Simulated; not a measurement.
# Si interstitial in Si₃N₄: how the atoms around it move

A Si interstitial in Si₃N₄, a crystal with space group P6₃/m: charge state +3, in a supercell of 127 atoms whose total spin moment was set to 1 μB. The atoms were relaxed with PBEsol.

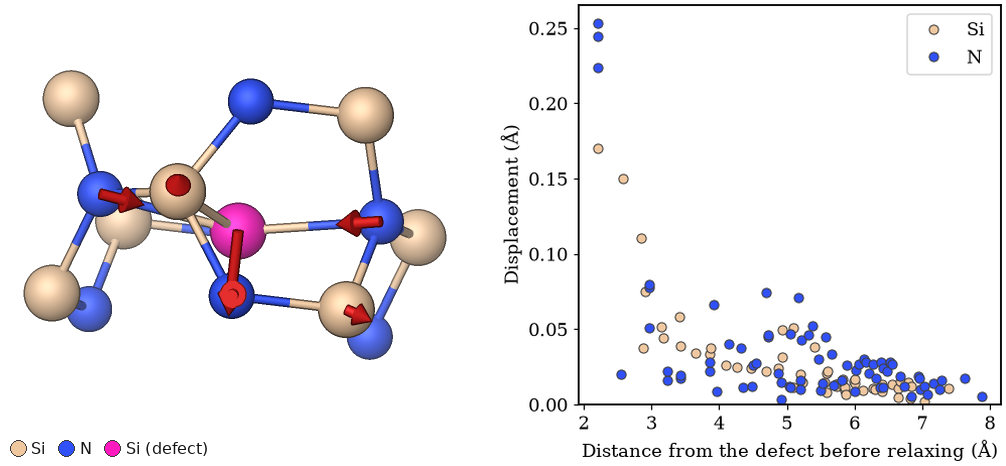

Left: the surroundings of the defect before relaxing, with arrows 3 times as long as the displacements. Right: how far each other atom moves.

The nearest neighbours of the Si atom are three N and one Si. Some of them move toward it and others away: N from 2.21 Å to 1.97–2.11 Å; Si from 2.21 Å to 2.61 Å. One Si and two N from farther out come as near as that, 2.64–2.68 Å away. Si itself leaves the site's centre by 0.45 Å. The largest displacement of another atom is 0.25 Å; beyond 4.4 Å, half the shortest distance between a defect and its periodic image, no atom moves by more than 0.08 Å.

Run time: 6.5 min on 8 threads of Arm Neoverse V2, shared host (relaxation of atoms, PBEsol, spin-polarised, Si55N72, 127 atoms, charge +3, k-mesh 1×1×1, cutoff 420 eV).
